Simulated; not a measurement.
**What TiPd (Pm-3m) distorts into**

Aim: this structure of TiPd (Pm-3m) is to be tested for unstable modes, and one is followed downhill.

Method: DFT PBEsol, scalar-relativistic, plane waves, PAW; PAW set soft_1.

**1. Starting point**

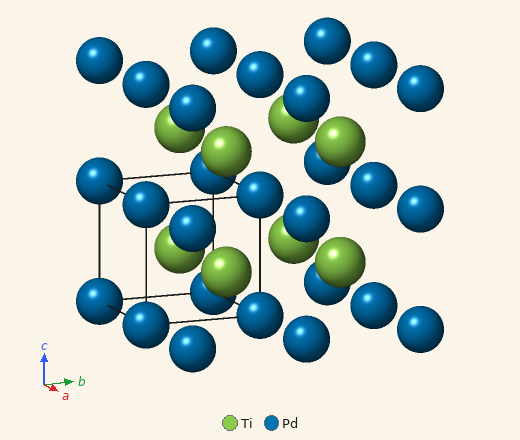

Start, viewed slightly off an axis; titanium green, palladium blue. 2×2×2 cells are drawn. Some periodic images of atoms are drawn too.

**2. Response at finite wavevector**

The cell comes from relaxations at this level that are not shown. Stability and thermal properties need the whole zone. Linear response on a 4×4×4 q mesh gives force constants as far as a supercell of that size would.

File input.yaml:

```yaml
crystal:
  lattice:
    - [3.1319259469, 0.0, 0.0]
    - [0.0, 3.1319259469, 0.0]
    - [0.0, 0.0, 3.1319259469]
  atoms:
    - { symbol: Ti, position: [0.5, 0.5, 0.5] }
    - { symbol: Pd, position: [0.0, 0.0, 0.0] }
kpoints:
  mp_grid: { grid: [16, 16, 16] }
hamiltonian:
  xc: pbesol
  pseudopotentials: { kind: paw, paw: { folder: soft_1 }, xc_functional: pbe }
scf:
  occupations: { method: methfessel_paxton, width: 0.2 }
output:
  eigenvalues: true
phonons:
  method: dfpt
  qmesh: [4, 4, 4]
  temperatures: { t_max: 1000, t_step: 50 }
  qpath:
    path:
      - [[0.0, 0.0, 0.0], [0.0, 0.5, 0.0], [0.5, 0.5, 0.0], [0.0, 0.0, 0.0], [0.5, 0.5, 0.5], [0.0, 0.5, 0.0]]
      - [[0.5, 0.5, 0.5], [0.5, 0.5, 0.0]]
    npoints: 10
```

On the command line:

```
> dft run input.yaml --threads 4 --pin off --max-ram 10240MiB --backend cpu --events-out ev --progress --plain --runs-dir out
```

Numbers of over 12 decimals in the logs are rounded to 6 here.

Output:

```text
Engine: dft, aarch64-unknown-linux-gnu
Pseudopotentials: kind: paw
Pseudopotential: Ti, paw, valence charge 12, recommended cutoff 420 eV (normal), soft_1/Ti.paw
Pseudopotential: Pd, paw, valence charge 18, recommended cutoff 420 eV (normal), soft_1/Pd.paw
Functional definition: PBEsol
  exchange = pbesol_x
  correlation = pbesol_c
Crystal: 2 atoms, lattice volume = 30.721 Å³
Basis set: ecut = 420 eV, 619 PW (Γ), exchange–correlation on 48×48×48 points (8 copies of the dense FFT grid, shifted against one another)
Bands: 19, of which v1, the nominal top of the filled ones, is band 15 counted from 1 (14 counted from 0)
Symmetry: 48 space group operations
k-points: 165 of 4096
Non-local potential: Ti, projectors of the file, l = 0: 3, l = 1: 2, l = 2: 3, l = 3: 1
Non-local potential: Pd, projectors of the file, l = 0: 2, l = 1: 2, l = 2: 2, l = 3: 1
PAW form: soft (Blöchl's): semilocal exchange-correlation on the pseudo side does not see the compensation charge
PAW frozen core: Ti, regenerated for the run's functional, and the local potential with it (the file was generated under x = pbe(κ = 0.804, μ = 0.219515), c = pbe(β = 0.066725))
PAW frozen core: Pd, regenerated for the run's functional, and the local potential with it (the file was generated under x = pbe(κ = 0.804, μ = 0.219515), c = pbe(β = 0.066725))
PAW one-centre angular grid: Ti, 590 points (default); XC on 64 Gauss nodes
PAW one-centre angular grid: Pd, 590 points (default); XC on 64 Gauss nodes
Initial density: superposition of atomic densities (chi_scale 0.1, normalization cell, long waves kept (reshape's long-wave potential 0.00 eV rms))
Initial wavefunctions: pseudopotential atomic-orbital guess
Functional: x = pbesol(κ = 0.804, μ = 0.123457), c = pbesol(β = 0.046)
SCF iter   1: F=—  HF=-9396.319330 eV  |F-HF|=—  |Δ(HF+E_count)|=         —  Δρ=6.30e-1  dr2=2.03e2  ethr=3.10e-3  ⟨swp⟩=5.0  Hψ=27094  notcnv=0
automatic band count: the SCF goes on with 23 bands, as 19 were too few: they end inside the smearing window of the response
preconditioner: auto → none  [metal: Δε(μ)=0.005 eV  Ē_g=7.869 eV  σ=0.200 eV  W_gap=0.02  n_scr=6 (ndim 8)  ℏωp=25.1 eV  f_vac=0.000  D(μ)=5.75/eV (n_scr^D=92)  sad-step TF]
SCF iter   2: F=—  HF=-9389.835323 eV  |F-HF|=—  |Δ(HF+E_count)|=    6.48e0  S|Δr|=    0.00e0  Δρ=5.09e-1  dr2=1.36e2  ethr=3.10e-3  ⟨swp⟩=2.0  Hψ=8390  notcnv=0  defer=194
SCF iter   3: F=—  HF=-9381.666166 eV  |F-HF|=—  |Δ(HF+E_count)|=    8.17e0  S|Δr|=    0.00e0  Δρ=6.41e-2  dr2=6.32e-1  ethr=3.10e-3  ⟨swp⟩=3.4  Hψ=8307  notcnv=0  defer=192
SCF iter   4: F=—  HF=-9381.601742 eV  |F-HF|=—  |Δ(HF+E_count)|=   6.44e-2  S|Δr|=    0.00e0  Δρ=2.71e-2  dr2=2.92e-1  ethr=2.11e-3  ⟨swp⟩=3.0  Hψ=8499  notcnv=0  defer=225
SCF iter   5: F=—  HF=-9381.570008 eV  |F-HF|=—  |Δ(HF+E_count)|=   3.17e-2  S|Δr|=    0.00e0  Δρ=7.72e-3  dr2=3.26e-2  ethr=9.75e-4  ⟨swp⟩=2.0  Hψ=4232  notcnv=0  defer=225
SCF iter   6: F=—  HF=-9381.567053 eV  |F-HF|=—  |Δ(HF+E_count)|=   2.96e-3  S|Δr|=    0.00e0  Δρ=5.08e-3  dr2=1.18e-2  ethr=1.09e-4  ⟨swp⟩=1.1  Hψ=3658  notcnv=0  defer=225
SCF iter   7: F=—  HF=-9381.565683 eV  |F-HF|=—  |Δ(HF+E_count)|=   1.37e-3  S|Δr|=    0.00e0  Δρ=9.58e-4  dr2=4.93e-4  ethr=3.92e-5  ⟨swp⟩=1.0  Hψ=3638  notcnv=0  defer=225
SCF iter   8: F=—  HF=-9381.565625 eV  |F-HF|=—  |Δ(HF+E_count)|=   5.83e-5  S|Δr|=    0.00e0  Δρ=1.67e-4  dr2=1.44e-5  ethr=1.64e-6  ⟨swp⟩=1.3  Hψ=3937  notcnv=0  defer=224
SCF iter   9: F=—  HF=-9381.565628 eV  |F-HF|=—  |Δ(HF+E_count)|=   3.58e-6  S|Δr|=    0.00e0  Δρ=3.80e-5  dr2=7.53e-7  ethr=4.80e-8  ⟨swp⟩=1.2  Hψ=3631  notcnv=0  defer=224
SCF iter  10: F=—  HF=-9381.565627 eV  |F-HF|=—  |Δ(HF+E_count)|=   1.34e-6  S|Δr|=    0.00e0  Δρ=3.39e-7  dr2=4.21e-11  ethr=2.51e-9  ⟨swp⟩=1.5  Hψ=3769  notcnv=0  defer=224
SCF iter  11: F=—  HF=-9381.565627 eV  |F-HF|=—  |Δ(HF+E_count)|=   1.07e-9  S|Δr|=    0.00e0  Δρ=2.84e-7  dr2=3.50e-11  ethr=1.00e-12  ⟨swp⟩=10.7  Hψ=18865  notcnv=0
SCF iter  12: F=-9381.565627 eV  HF=-9381.565627 eV  |F-HF|=1.82e-12  |Δ(HF+E_count)|=  1.82e-12  S|Δr|=    0.00e0  Δρ=9.89e-8  dr2=4.42e-12  ethr=1.00e-12  ⟨swp⟩=3.1  Hψ=12396  notcnv=0
SCF 1 converged in 12 iterations: F = -9381.565627 eV  dr2 = 4.42e-12
  greatest PAW one-centre occupation: 0.999 electrons in one spin orbital (limit 2), on the Pd atom at site 1 (counted from 0), in its partial waves of l = 0
Initial density: read from a saved state, or passed on in memory by an earlier SCF of this step, an earlier step, the calling program or the single point that the run made first
iter 1 solved again at ethr=9.75e-9 eV; its pass at ethr=3.10e-3 eV (dr2=2.93e-6 eV) is discarded
SCF iter   1: F=—  HF=-9381.565627 eV  |F-HF|=—  |Δ(HF+E_count)|=         —  Δρ=2.60e-7  dr2=3.15e-11  ethr=9.75e-9  ⟨swp⟩=2.8  Hψ=21142  notcnv=0
eigensolver tolerance schedule: the retry pair's looser diagonalisation over-reported the residual by 92755.55 of it (diagonalisation noise at 0.41 of the residual, at the tolerance the schedule requests for it); recorded, not acted on — ethr = c·dr2/N_el stays at c = 1.0e-1
preconditioner: auto → none  [metal: Δε(μ)=0.014 eV  Ē_g=4.765 eV  σ=0.200 eV  W_gap=0.06  n_scr=6 (ndim 8)  ℏωp=25.1 eV  f_vac=0.000  D(μ)=3.19/eV (n_scr^D=32)]
SCF iter   2: F=-9381.565627 eV  HF=-9381.565627 eV  |F-HF|=5.46e-12  |Δ(HF+E_count)|=   2.97e-9  S|Δr|=    0.00e0  Δρ=1.13e-7  dr2=4.61e-12  ethr=1.00e-12  ⟨swp⟩=1.7  Hψ=9967  notcnv=0
SCF 2 converged in 2 iterations: F = -9381.565627 eV  dr2 = 4.61e-12
phonons: the bands overlap, so this run is a metal and interpolates without the dipole-dipole term. If the crystal is really an insulator or semiconductor, its LO-TO splitting is missing
NSCF: frozen V_eff on 165 k-points
WARN: eigensolver did not converge in 8 slots of this pass, the one above among them; of largest residual over every band (k=82): 1 band(s) unlocked (lowest unlocked band 22, counted from 0; max residual 6.38e-5 eV among the unlocked bands, 6.38e-5 eV over every band); of lowest unlocked band (k=1): band 22
NSCF: frozen V_eff on 405 k-points
DFPT response loops at q = (0, 0, 0) (fractional): preconditioner auto → Kerker (q_TF=auto, 2.718 Å⁻¹) (partly filled bands, converged f_vac=0.000); β = 1.00, the filter's whole step (`scf.mixing.beta` (0.50) is not read by the response loops under this deck's `scf.mixing.preconditioner`; to damp them name `kerker` or `kerker_dos`, under which they read `scf.mixing.beta`, and type it under 1.00, their step now; both keys bind the ground state too); Broyden in place of MSR1
NSCF: frozen V_eff on 2592 k-points
DFPT response loops at q = (0, 0, 0.25) (fractional): mixed as the last ones told, above
NSCF: frozen V_eff on 1458 k-points
DFPT response loops at q = (0, 0, -0.5) (fractional): mixed as the last ones told, above
NSCF: frozen V_eff on 4608 k-points
DFPT response loops at q = (0, 0.25, 0.25) (fractional): mixed as the last ones told, above
NSCF: frozen V_eff on 2592 k-points
DFPT response loops at q = (0, 0.25, -0.5) (fractional): mixed as the last ones told, above
NSCF: frozen V_eff on 1458 k-points
DFPT response loops at q = (0, -0.5, -0.5) (fractional): mixed as the last ones told, above
NSCF: frozen V_eff on 4352 k-points
DFPT response loops at q = (0.25, 0.25, 0.25) (fractional): mixed as the last ones told, above
NSCF: frozen V_eff on 4608 k-points
DFPT response loops at q = (0.25, 0.25, -0.5) (fractional): mixed as the last ones told, above
NSCF: frozen V_eff on 2592 k-points
DFPT response loops at q = (0.25, -0.5, -0.5) (fractional): mixed as the last ones told, above
NSCF: frozen V_eff on 810 k-points
DFPT response loops at q = (-0.5, -0.5, -0.5) (fractional): mixed as the last ones told, above
SCF converged after 12 iterations
Stability not checked: this state was not tested for a lower state beside it, because cold or Methfessel-Paxton smearing, or corrected tetrahedra, fill the levels in a way that the test cannot read (fill_not_monotonic; see scf.lower_state_search)
Free energy (F): -9381.565627 eV
Harris-Foulkes:  -9381.565627 eV  (|F-HF|=1.82e-12)
Internal energy: -9381.564224 eV  (E = F + TS)
E sigma→0 (E₀):  -9381.565276 eV
Entropy (-TS):   -0.001403 eV (-0.702 meV/atom)
Fermi energy:    17.646558 eV
--- Per-component energies (eV) ---
  E_band       = -310.273111
  E_kinetic    = 729.711608
  E_local      = -2806.277341  (includes V_loc(G=0)·N_el)
  E_nonlocal   = 431.558650
  E_hartree    = 1127.213048
  E_xc         = -254.281186
  E_vxc        = -321.510617  (∫ρ·V_xc dr)
  E_paw        = -4760.988704  (= ΣΔE_a)
  E_vpaw       = -598.181569  (= ΣTr[D̂ρ^β])
  E_aug_tail   = 0.000150  (compensation charges beyond the density's cutoff)
  E_ewald      = -3848.942359
  E_core_change = 0.441910  (= ΣΔE_core)
  E_smearing   = -0.001403  (= −TS)
  E_closure    = -0.000000  (closes the sum)
  Σ components = -9381.565627   (vs F -9381.565627, Δ=0.00e0)
--- Band table (eV; the first three rows and the last of 165) ---
  k-point 0: bands = [... 11 lower, 14.4902, 14.4902, 14.4902, 18.1162, 18.1162, 19.9041, 19.9041, 19.9041, ... 4 higher]
  k-point 1: bands = [... 11 lower, 14.4772, 14.4772, 14.5044, 18.0698, 18.1332, 19.7977, 19.7977, 19.8806, ... 4 higher]
  k-point 2: bands = [... 11 lower, 14.4407, 14.4407, 14.5457, 17.9353, 18.1771, 19.5211, 19.5211, 19.8131, ... 4 higher]
  k-point 164: bands = [... 11 lower, 15.7014, 15.7014, 15.8320, 15.8320, 15.8320, 20.1053, 20.1053, 24.6982, ... 4 higher]
--- Phonons (Γ-DFPT): 2 representative perturbations + reference (Σ response iterations 7) ---
  ASR residual: 1.083e-4 → 0.000e0 eV/Å²; symmetrization residual: 5.378e-7 eV/Å²
  ASR residual per site (eV/Å²): 1.55e-5 1.08e-4
  Γ frequencies (cm⁻¹): 0.00 0.00 0.00 175.25 175.25 175.25
--- Phonons (arbitrary-q DFPT): 10 irreducible q on the 4×4×4 mesh ---
  q = [0.0000, 0.0000, 0.0000] (star 1, of the zone-centre solve; hermiticity 2.88e-7, symmetrization 3.75e-12): -0.00 -0.00 0.00 175.25 175.25 175.25
  q = [0.0000, 0.0000, 0.2500] (star 6, 4 solved perturbations in 4032 linear systems a pass and spin channel, the states on 1296 of 4096 k-point pairs; hermiticity 3.79e-7, symmetrization 7.14e-13): 54.46 54.46 70.66 171.48 171.48 181.88
  q = [0.0000, 0.0000, -0.5000] (star 3, 4 solved perturbations in 2268 linear systems a pass and spin channel, the states on 729 of 4096 k-point pairs; hermiticity 1.90e-13, symmetrization 1.16e-12): 78.08 84.52 84.52 166.84 166.84 242.76
  q = [0.0000, 0.2500, 0.2500] (star 12, 4 solved perturbations in 7056 linear systems a pass and spin channel, the states on 2304 of 4096 k-point pairs; hermiticity 4.48e-7, symmetrization 2.37e-13): -67.04 23.81 66.76 160.76 189.73 190.43
  q = [0.0000, 0.2500, -0.5000] (star 12, 6 solved perturbations on 1296 of 4096 k-point pairs; hermiticity 2.48e-7, symmetrization 5.58e-14): -65.66 -44.35 72.14 160.16 199.64 245.20
  q = [0.0000, -0.5000, -0.5000] (star 3, 4 solved perturbations in 2268 linear systems a pass and spin channel, the states on 729 of 4096 k-point pairs; hermiticity 8.01e-8, symmetrization 3.75e-13): -84.76 -84.76 42.84 158.08 238.28 238.28
  q = [0.2500, 0.2500, 0.2500] (star 8, 2 solved perturbations on 2176 of 4096 k-point pairs; hermiticity 8.55e-7, symmetrization 5.74e-12): -86.62 -23.33 -23.33 181.48 181.48 192.24
  q = [0.2500, 0.2500, -0.5000] (star 12, 4 solved perturbations in 7056 linear systems a pass and spin channel, the states on 2304 of 4096 k-point pairs; hermiticity 1.55e-7, symmetrization 1.52e-12): -74.14 -52.53 64.31 174.87 184.75 237.42
  q = [0.2500, -0.5000, -0.5000] (star 6, 4 solved perturbations in 4032 linear systems a pass and spin channel, the states on 1296 of 4096 k-point pairs; hermiticity 4.29e-7, symmetrization 1.77e-13): -45.38 -45.38 45.10 161.14 228.20 228.20
  q = [-0.5000, -0.5000, -0.5000] (star 1, 2 solved perturbations on 405 of 4096 k-point pairs; hermiticity 7.98e-13, symmetrization 7.42e-12): 50.69 50.69 50.69 210.38 210.38 210.38
  sum rule: each row above includes the acoustic sum rule's correction from the zone centre's row sums; it moved no ω² by more than (0.53 cm⁻¹)²
  mesh force constants: q→R imaginary residual 4.00e-18; ASR residual 1.083e-4 → 0.000e0 eV/Å²; symmetrization residual 2.442e-15 eV/Å²
  interpolated dispersion: 62 rows × 6 modes
  density of states and harmonic sums: on the 20×20×20 q-mesh, interpolated from the force constants of a 4×4×4 supercell (no non-analytic term)
  largest difference from the sums on the solved wave vectors: F 3.47e-2 eV, S 4.48e-5 and C_V 1.04e-5 eV/K
  zero-point energy: 0.040899 eV/cell   skipped modes (ω ≤ 0): 410, of them read as no rigid motion or as one in doubt: 407 (1.523e0 modes/cell left out, lowest -89.90 cm⁻¹)   left out of the sums: 2.54e-1 of the cell's modes: C_V's classical limit lies that fraction below 3 k_B per atom; for a crystal, a wire or a layer, F and S can be off by more, and a phonons.interpolated_qmesh denser along its periods is the remedy for the sampling
```

Wall time 11 min (4 threads of Arm Neoverse V1, shared host); peak memory 3.7 GiB.

The column dr2 measures how far the density is from self-consistency, as an energy; F and HF (Harris–Foulkes) agree once it is small.

This step gave:

```
volume per atom                                         : 15.36 Å³
gap on the k-mesh                                       : 0 eV
sum-rule residual before enforcement                    : 1.08e-4 eV/Å²
lowest frequency on the path                            : -89.04 cm⁻¹
point group                                             : m-3m
highest frequency on the path or at a solved wavevector : 245.6 cm⁻¹
highest optical mode at the zone centre (no LO-TO term) : 175.2 cm⁻¹
lowest optical zone-centre mode                         : 175.2 cm⁻¹
lowest mode on the q mesh (acoustic modes at Γ apart)   : -86.62 cm⁻¹
```

Frequencies (cm⁻¹) solved at each irreducible wavevector; negative means imaginary. Frequencies by wavevector, by row:

| q in reciprocal lattice units | star | mode 1 | mode 2 | mode 3 | mode 4 | mode 5 | mode 6 |
| --- | --- | --- | --- | --- | --- | --- | --- |
| 0 0 0 | 1 | 0 | 0 | 0 | 175.2 | 175.2 | 175.2 |
| 0 0 0.25 | 6 | 54.5 | 54.5 | 70.7 | 171.5 | 171.5 | 181.9 |
| 0 0 -0.5 | 3 | 78.1 | 84.5 | 84.5 | 166.8 | 166.8 | 242.8 |
| 0 0.25 0.25 | 12 | -67 | 23.8 | 66.8 | 160.8 | 189.7 | 190.4 |
| 0 0.25 -0.5 | 12 | -65.7 | -44.4 | 72.1 | 160.2 | 199.6 | 245.2 |
| 0 -0.5 -0.5 | 3 | -84.8 | -84.8 | 42.8 | 158.1 | 238.3 | 238.3 |
| 0.25 0.25 0.25 | 8 | -86.6 | -23.3 | -23.3 | 181.5 | 181.5 | 192.2 |
| 0.25 0.25 -0.5 | 12 | -74.1 | -52.5 | 64.3 | 174.9 | 184.8 | 237.4 |
| 0.25 -0.5 -0.5 | 6 | -45.4 | -45.4 | 45.1 | 161.1 | 228.2 | 228.2 |
| -0.5 -0.5 -0.5 | 1 | 50.7 | 50.7 | 50.7 | 210.4 | 210.4 | 210.4 |

Interpolated from a 4×4×4 q mesh. The phonon branches at the labelled points (cm⁻¹):

| point | branch 1 | branch 2 | branch 3 | branch 4 | branch 5 | branch 6 |
| --- | --- | --- | --- | --- | --- | --- |
| Γ | 0 | 0 | 0 | 175 | 175 | 175 |
| X | 78 | 84 | 84 | 167 | 167 | 243 |
| M | -85 | -85 | 43 | 158 | 238 | 238 |
| Γ | 0 | 0 | 0 | 175 | 175 | 175 |
| R | 51 | 51 | 51 | 210 | 210 | 210 |
| X | 78 | 84 | 84 | 167 | 167 | 243 |
| jump to R | 51 | 51 | 51 | 210 | 210 | 210 |
| M | -85 | -85 | 43 | 158 | 238 | 238 |

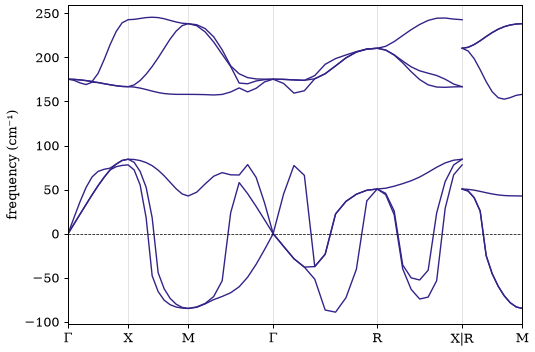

Phonon branches along the path.

Symmetry leaves 10 wavevectors to solve. The lowest mode among them, the acoustic zeros apart, lies at q = (0.25, 0.25, 0.25) and is imaginary, 86.6i cm⁻¹, so the energy falls along it.

**3. The mode frozen in, largest atomic shift 0 Å**

The mode followed lies at q = (0, -0.5, -0.5) with frequency 84.8i cm⁻¹ and is 2-fold degenerate, one of the unstable modes though not the softest. At small amplitude the distorted cell has space group no. 51 by a symmetry search on the positions. The undistorted cell that holds it gives the zero of energy on the same k mesh.

System of this step: TiPd. It takes space group Pm-3m (No. 221, cubic). The conventional cell has a = 3.132 Å, b = 3.132 Å, c = 3.132 Å, α = 90.00°, β = 90.00°, γ = 90.00°. Ti has 8 Pd at 2.71 Å nearest. Nearest to Pd lie 8 Ti at 2.71 Å. Farther neighbours are not listed.

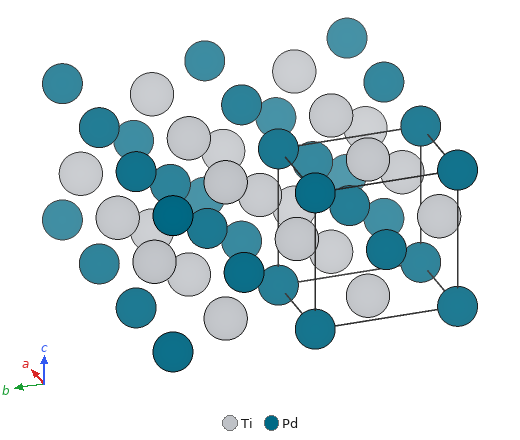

The cell of this step (titanium light grey, palladium blue). 3×2×1 cells are drawn. Some periodic images of atoms are drawn too.

input.yaml, the sections that differ from step 2:

```yaml
crystal:
  lattice:
    - [-3.1319259469, 0.0, 0.0]
    - [0.0, -3.1319259469, -3.1319259469]
    - [0.0, -3.1319259469, 3.1319259469]
  atoms:
    - { symbol: Ti, position: [0.5, 0.0, 0.5] }
    - { symbol: Ti, position: [0.5, 0.5, 0.0] }
    - { symbol: Pd, position: [1.0, 0.5, 0.5] }
    - { symbol: Pd, position: [1.0, 0.0, 0.0] }
kpoints:
  mp_grid: { grid: [14, 10, 10] }
output:
  forces: true
  stress: true
  eigenvalues: true
# hamiltonian, scf: as in step 2
# phonons: removed
```

Output:

```text
[...]
Crystal: 4 atoms, lattice volume = 61.442 Å³
Basis set: ecut = 420 eV, 1195 PW (Γ), exchange–correlation on 48×60×60 points (8 copies of the dense FFT grid, shifted against one another)
Bands: 36, of which v1, the nominal top of the filled ones, is band 30 counted from 1 (29 counted from 0)
Symmetry: 32 space group operations
[...]
k-points: 168 of 1400
[...]
k-point 0: bands = [... 26 lower, 15.6517, 16.9016, 18.1026, 18.1026, 18.1173, 18.1176, 18.5685, 19.9063, ... 8 higher]
  k-point 1: bands = [... 26 lower, 15.4707, 16.7156, 17.9396, 18.0797, 18.1197, 18.1510, 18.5464, 19.7474, ... 8 higher]
  k-point 2: bands = [... 26 lower, 15.0337, 16.1371, 17.7304, 17.9856, 18.1267, 18.2197, 18.4148, 19.3681, ... 8 higher]
  k-point 167: bands = [... 26 lower, 16.9022, 16.9022, 18.1010, 18.1010, 18.1034, 18.1034, 18.5680, 18.5680, ... 8 higher]
[key lines of the parts left out:]
SCF converged after 11 iterations
Free energy (F): -18763.133391 eV
Fermi energy:    17.652793 eV
P = ⅓ Tr σ = -0.0481 GPa (-0.481 kbar)
```

Wall time 7.5 s (4 threads); peak memory 0.58 GiB; 29 s of CPU time.

This step gave:

```
pressure                         : -0.04811 GPa
energy from the undistorted cell : 0 meV/atom
```

The run ends at a pressure of -0.05 GPa.

**4. The mode frozen in, largest atomic shift 0.14 Å**

The atoms are moved along the unstable eigenvector, the largest shift by 0.14 Å, with the cell fixed.

input.yaml, the sections that differ from step 3:

```yaml
crystal:
  lattice:
    - [-3.1319259469, 0.0, 0.0]
    - [0.0, -3.1319259469, -3.1319259469]
    - [0.0, -3.1319259469, 3.1319259469]
  atoms:
    - { symbol: Ti, position: [0.5, 0.0205581288, 0.5] }
    - { symbol: Ti, position: [0.5, 0.4794418712, 0.0] }
    - { symbol: Pd, position: [1.0, 0.5316083302, 0.5] }
    - { symbol: Pd, position: [1.0, -0.0316083302, 0.0] }
# kpoints, hamiltonian, scf, output: as in step 3
```

Output:

```text
[...]
Crystal: 4 atoms, lattice volume = 61.442 Å³
Basis set: ecut = 420 eV, 1195 PW (Γ), exchange–correlation on 48×60×60 points (8 copies of the dense FFT grid, shifted against one another)
Bands: 36, of which v1, the nominal top of the filled ones, is band 30 counted from 1 (29 counted from 0)
Symmetry: 8 space group operations
[...]
k-points: 288 of 1400
[...]
k-point 0: bands = [... 26 lower, 15.5776, 16.8485, 18.0193, 18.0218, 18.0795, 18.1074, 18.5364, 19.8676, ... 8 higher]
  k-point 1: bands = [... 26 lower, 15.4070, 16.6849, 17.8890, 18.0238, 18.0465, 18.1281, 18.5395, 19.7413, ... 8 higher]
  k-point 2: bands = [... 26 lower, 15.0322, 16.1450, 17.6270, 17.9099, 18.0708, 18.2958, 18.4585, 19.3764, ... 8 higher]
  k-point 287: bands = [... 26 lower, 16.8244, 16.8244, 18.0856, 18.0856, 18.0898, 18.0898, 18.5272, 18.5272, ... 8 higher]
[key lines of the parts left out:]
SCF converged after 11 iterations
Free energy (F): -18763.170537 eV
Fermi energy:    17.604675 eV
P = ⅓ Tr σ = -0.2672 GPa (-2.672 kbar)
```

Elapsed: 13 s, on 4 threads; peak memory 0.76 GiB; 51 s of CPU time.

Numbers from this step:

```
pressure                         : -0.2672 GPa
energy from the undistorted cell : -9.089 meV/atom
```

The energy, extrapolated to zero smearing, is -9.09 meV/atom against the undistorted cell.

The run ends at a pressure of -0.27 GPa, with forces up to 0.090 eV/Å.

(Part 1 of 3 ends here.)

[Logs are printed without paths, hosts, clocks, repeated set-up lines and the standing remarks that a program may print on its own settings, such as how far it seeks lower states.]

[Hosts, paths, dates, database ids (printed as entryN), source tags and the programs' standing remarks are cut or masked in the printed files.]
